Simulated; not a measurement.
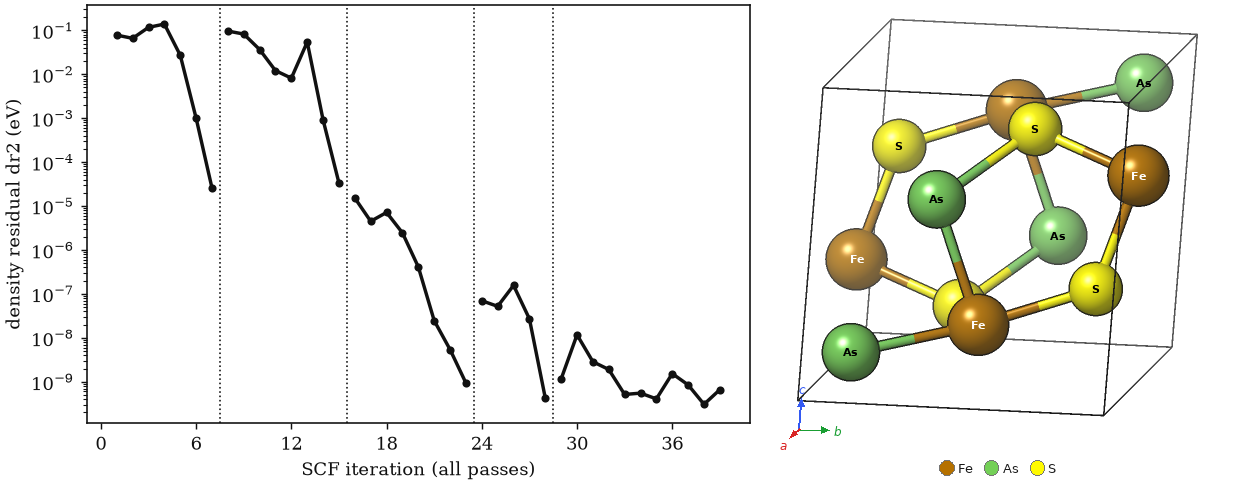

Beside the plot: the structure in its conventional cell.

The plot shows the SCF iterations of a calculation: density residual dr2. The run starts with a semilocal functional; after that each stretch between dotted lines is one SCF of the hybrid functional between two exact rebuilds of the exchange operator by the outer loop. The starting density is a sum of atomic densities corrected by a trained network. The program stopped passes 1 and 2 early, since the exchange operator was about to change.

- system: FeAsS (P2_1/c, 12 atoms in the cell)
- method: DFT, r2SCAN0, plane waves, PAW; cutoff 500 eV, 4×4×4 k-mesh, fixed occupations, no spin polarisation

### Was self-consistency reached?

It was still iterating, at step 39, when the time limit ended it. There are 5 passes, of 7, 8, 8, 5 and 11 iterations. In pass 5 (steps counted along the axis), after 1 sharp jump up on the way, the residual stalls around 7 × 10⁻¹⁰ from about step 33 on.

### Read the residual at the first and at the last step drawn.

It starts near 0.08 and ends near 7 × 10⁻¹⁰ eV.

Timing: the r2SCAN0 single point behind this (12 atoms in its input) was stopped at its time limit after 7.6 min of wall time on 4 threads of AMD EPYC 7R43 (Zen 3), with a peak memory of 6.5 GiB. The host was shared, so the time is rough. The program was a development build.
